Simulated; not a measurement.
# V_Ca in CaO (Fm-3m), charge −2, part 2 of 2

Aim: the structure, spin and electronic states of V_Ca in CaO (Fm-3m) with charge −2. The model is a cell of 54 host atoms with 1 Ca taken out.

Plane-wave PAW DFT, r2SCAN; relaxation and single points of a defect supercell at fixed charge in a uniform background.

So far: Set-up; Geometry, r2SCAN.

## 3. Single point on the relaxed structure

Level of this step: plane-wave PAW DFT, r2SCAN; single point of a charged defect supercell on the structure relaxed with r2SCAN; PAW set soft_1.

Defect states can disperse in a cell of this size, so the energy is taken again at a 2×2×2 shifted mesh, on the relaxed structure. This run also reports how far each state near the gap is spread.

The sampling is now a 2×2×2 shifted mesh.

qm2.point/input.yaml reads:

```yaml
crystal:
  checkpoint: "../qm2.relax.run"
  host: checkpoint
total_charge: -2
basis:
  ecutwfc: 500
  xc_grid: 2
hamiltonian:
  xc: r2scan
  pseudopotentials: { kind: paw, paw: { folder: soft_1 } }
kpoints:
  mp_grid: { grid: [2, 2, 2], shift: [0.5, 0.5, 0.5] }
scf:
  occupations: { method: fermi_dirac, width: 0.01 }
  max_iter: 80
output:
  forces: true
  eigenvalues: true
  charged_corrections:
    epsilon: 3.85
    static_epsilon: 16.67
    defect_position: [0.666667, 0.666667, 0.333333]
  eigenstates: { localisation: true }
  populations: true
checkpoint:
  read: "../qm2.relax.run"
  write: "../qm2.point.run"
  compress: false
  write_wavefunctions: false
  write_every: 100000
```

Command:

```bash
dft run input.yaml --threads 4 --pin off --max-ram 15073MiB --backend cpu --events-out ev --progress --plain --runs-dir out
```

Numbers of over 12 decimals in the logs are rounded to 6 here.

Output:

```text
[...]
crystal.checkpoint: the structure is that of <dir>, a `relax` run, at its step 4: its result, under r2scan at a charge of -2 e; 53 atoms read, 0 with a starting moment; crystal.structure_sha256 for this input is
[...]
Crystal: 53 atoms, lattice volume = 778.345 Å³
Basis set: ecut = 500 eV, 19795 PW (Γ), exchange–correlation on 160×160×160 points (8 copies of the dense FFT grid, shifted against one another)
Bands: 265, of which v1, the nominal top of the filled ones, is band 212 counted from 1 (211 counted from 0)
Symmetry: 1 space group operations
[...]
k-points: 4 of 8 (time reversal used)
[...]
SCF iter   6: F=-62795.964857 eV  HF=-62795.964857 eV  |F-HF|=1.72e-9  |Δ(HF+E_count)|=   1.29e-7  Δρ=1.44e-6  dr2=1.20e-8  dr2_τ=2.15e-9  ethr=2.36e-11  ⟨swp⟩=19.2  Hψ=6109  notcnv=0
SCF 1 converged in 6 iterations: F = -62795.964857 eV  dr2 = 1.20e-8
[...]
SCF converged after 6 iterations
Free energy (F): -62795.964857 eV
[...]
Internal energy: -62795.964857 eV  (E = F + TS)
E sigma→0 (E₀):  -62795.964857 eV
Fermi energy:    8.871197 eV
[...]
--- Forces (eV/Å), atoms counted from 1 ---
  atom   1  Ca    -0.00196704     0.00006302     0.00506082
  atom   2  O     -0.00218282    -0.00232008     0.00157265
  [... 18 atoms left out ...]
  atom  21  Ca    -0.00752178    -0.00164397    -0.00044034
  [... 6 atoms left out ...]
  atom  28  O      0.00684148     0.00194911     0.01658223
  [... 3 atoms left out ...]
  atom  32  O      0.00540795     0.01066213    -0.00348283
  [... 1 atom left out ...]
  atom  34  O     -0.01856198     0.00153379    -0.01316410
  atom  35  Ca    -0.00044012    -0.00086699     0.00039472
  [... 3 atoms left out ...]
  atom  39  Ca    -0.00017304     0.00303321     0.00966500
  [... 4 atoms left out ...]
  atom  44  O      0.02238920     0.00097968    -0.00316287
  [... 1 atom left out ...]
  atom  46  O     -0.00319166    -0.01260135    -0.00429634
  [... 3 atoms left out ...]
  atom  50  O     -0.00700425    -0.00111318    -0.01781696
  [... 1 atom left out ...]
  atom  52  Ca    -0.00073175     0.00449718     0.00022002
  [... 1 atom left out ...]
  max |Σ_I F_I| component: 2.95e-2 eV/Å
--- Charged-cell corrections in eV (Makov–Payne, q = -2.000 e, ε = 3.850 of the electrons, 16.670 with the ions) ---
[...]
E_corr1          = +2.348749  (monopole, q²α_M/2εL)
  F Makov-Payne    = n/a  (the rows are of the electrons' constant alone; dft place-levels tells what screens the charge)
[...]
--- Band table (eV) ---
[...]
[... further k-points left out ...]
--- Löwdin populations: 53 sites ---
  site symbol       q [e]
     0     Ca      8.3470
     1      O      7.3697
  [... 18 atoms left out ...]
    20     Ca      8.3413
  [... 6 atoms left out ...]
    27      O      7.3774
  [... 3 atoms left out ...]
    31      O      7.3773
  [... 1 atom left out ...]
    33      O      7.3774
    34     Ca      8.3413
  [... 3 atoms left out ...]
    38     Ca      8.3411
  [... 4 atoms left out ...]
    43      O      7.3774
  [... 1 atom left out ...]
    45      O      7.3774
  [... 3 atoms left out ...]
    49      O      7.3774
  [... 1 atom left out ...]
    51     Ca      8.3412
  [... 1 atom left out ...]
  spilling = 0.018798 (of n_electrons = 424.000000)
```

It took 83 s on 4 threads of Arm Neoverse V2, shared host; peak memory 4.8 GiB; 5.4 min of CPU time.

Under r2SCAN at a 2×2×2 shifted mesh the largest force component on this structure is 0.02 eV/Å.

States next to the filling edge at the first k-point, on the run's own zero (eigenstates.tsv). The participation number counts the atoms that a state is spread over, of 53; bands count from 0.

| spin | band | energy (eV) | occupation | participation | largest share on | share |
| --- | --- | --- | --- | --- | --- | --- |
| both | 206 | 6.310 | 2.00 | 18.8 | O44 | 0.07 |
| both | 207 | 6.422 | 2.00 | 11.1 | O44 | 0.18 |
| both | 208 | 6.422 | 2.00 | 11.1 | O32 | 0.17 |
| both | 209 | 6.442 | 2.00 | 17.3 | O28 | 0.09 |
| both | 210 | 6.643 | 2.00 | 11.7 | O34 | 0.17 |
| both | 211 | 6.643 | 2.00 | 11.7 | O32 | 0.15 |
| both | 212 | 11.266 | 0.00 | 41.6 | Ca5 | 0.04 |
| both | 213 | 11.314 | 0.00 | 42.1 | Ca5 | 0.04 |
| both | 214 | 11.314 | 0.00 | 42.1 | Ca5 | 0.04 |
| both | 215 | 11.822 | 0.00 | 41.5 | Ca7 | 0.04 |
| both | 216 | 11.830 | 0.00 | 42.4 | Ca7 | 0.04 |

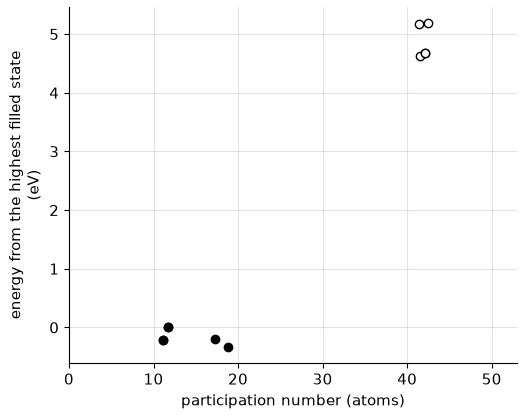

States next to the filling edge at the first k-point: energy against spread. Filled marks are occupied, open marks empty.

Under r2SCAN at the first k-point of a 2×2×2 shifted mesh, the highest filled state is spread over 12 of 53 atoms, and the lowest empty one, 4.62 eV above it, is spread over 42 of 53 atoms.

Valence electrons by atom (Löwdin), nearest atoms first, with the excess over far atoms of the same element, which can also hold differences between inequivalent host sites (the log counts sites from 0):

| atom | distance from the centre (Å) | electrons | excess |
| --- | --- | --- | --- |
| O34 | 2.62 | 7.377 | 0.007 |
| O50 | 2.63 | 7.377 | 0.007 |
| O32 | 2.63 | 7.377 | 0.007 |
| O46 | 2.63 | 7.377 | 0.007 |
| O28 | 2.64 | 7.377 | 0.007 |
| O44 | 2.64 | 7.377 | 0.007 |
| Ca39 | 3.36 | 8.341 | -0.005 |
| Ca52 | 3.36 | 8.341 | -0.005 |

From the caveats of place-levels on the r2SCAN run of this state at a 2×2×2 shifted mesh, each cut to its opening words:

- charge −2: it parts from the run at its places by a charge that spreads by about 3.8 Å along one vector (1.5 Å or more is wide), by its potential at epsilon 3.85, taken [...]
- charge −2: its alignment with the host at atomic sites is doubtful: the cell is too small to show whether the defect's potential has decayed: take a larger one

## 4. Summary of results

| Property | Result |
| --- | --- |
| charge | −2 |
| total moment | none, the run has no spin polarisation |
| energy gained in the first finished relaxation of this state as set up | 2.38 eV, from the randomly displaced start |
| largest displacement from the ideal sites | 0.20 Å |
| atoms nearest to the centre | O 2.62, O 2.63, O 2.63, O 2.63, O 2.64, O 2.64 Å |
| highest filled state at the first k-point | spread over 12 of 53 atoms |
| lowest empty state at the first k-point | 4.62 eV above it, spread over 42 of 53 atoms |

What this shows: At charge −2 the cell relaxes by 2.38 eV from its start (a figure that depends in part on that start) in its first finished relaxation; after the last one (r2SCAN) atoms stand up to 0.20 Å from the ideal sites; at the first k-point the highest filled state is spread over 12 of 53 atoms and the lowest empty one lies 4.62 eV above it. place-levels (r2SCAN) holds charge −2 at 0 μB, and puts (−1/−2) at 0.38 eV above the valence top, with a gap of 4.20 eV. The energy fell by 2.383 eV from the randomly displaced start; against the sites as typed, O44 ends farthest off, by 0.20 Å, once the mean shift is taken out. Against a neutral run at the same places, place-levels reads the difference in charge as wide (3.77 Å where it is widest against the cell, wide from 1.46 Å); the carrier so read can be that of either run. What this leaves open: r2SCAN makes the gap too small and tends to spread out bound carriers.

[Logs are printed without paths, hosts, clocks, repeated set-up lines and the standing remarks that a program may print on its own settings, such as how far it seeks lower states.]

[Hosts, paths, dates, database ids (printed as entryN), source tags and the programs' standing remarks are cut or masked in the printed files.]

[A defect's name tells the site on which it was built; relaxed atoms can leave that site.]

[For some hosts the program warned that the k-mesh of the response run may be too coarse for force constants and the static dielectric constant; such warnings are not shown here.]
